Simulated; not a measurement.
# Phonon branches of Rb

Rb, cubic, space group Fm3̄m (No. 225); a = 6.787 Å. The phonons were computed with LDA by density-functional perturbation theory on 2 × 2 × 2 wavevectors. The density of states beside it is slightly smoothed.

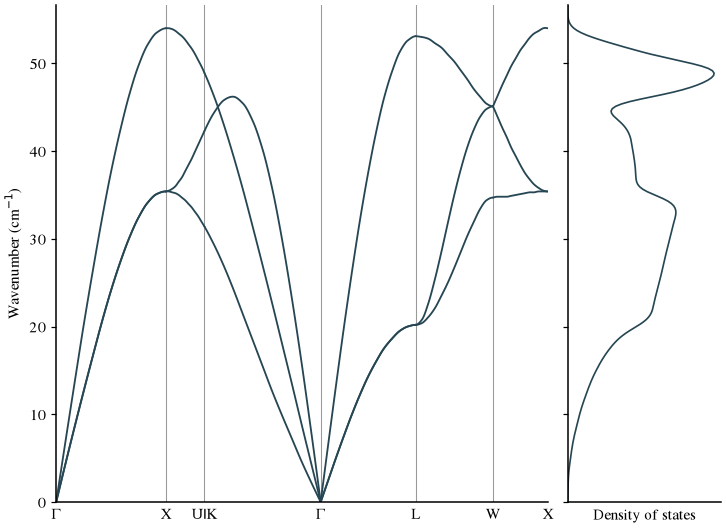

There is one atom in the primitive cell, so all three branches are acoustic. On the lines shown the spectrum ends at 54.0 cm⁻¹, at X. The slopes of the acoustic branches next to Γ give speeds of sound towards X of 1.1 km/s for the two transverse waves and 1.7 km/s for the longitudinal one. Along Γ–X, for example, the two lowest branches coincide: they are the transverse acoustic pair, which reaches 35.4 cm⁻¹ at X. At 300 K the thermal energy kT corresponds to 209 cm⁻¹; the harmonic heat capacity then reaches 100 % of the classical 3R per mole of atoms.

| point | frequencies (cm⁻¹) |
| --- | --- |
| Γ | 0.0 (3×) |
| X | 35.4 (2×), 54.0 |
| U, K | 31.4, 42.3, 48.9 |
| L | 20.2 (2×), 53.1 |
| W | 34.7, 45.1 (2×) |

Rb normally takes another structure (Im3̄m).

The underlying crystal structure is not the ambient form of Rb, or its cell was measured under non-ambient conditions.

Measured cost: 30 s on 2 threads of Arm Neoverse V1, shared host (DFPT phonons and electron-phonon coupling, LDA, Rb, 1 atom, k-mesh 8×8×8, cutoff 571.4 eV, q-mesh 2×2×2).
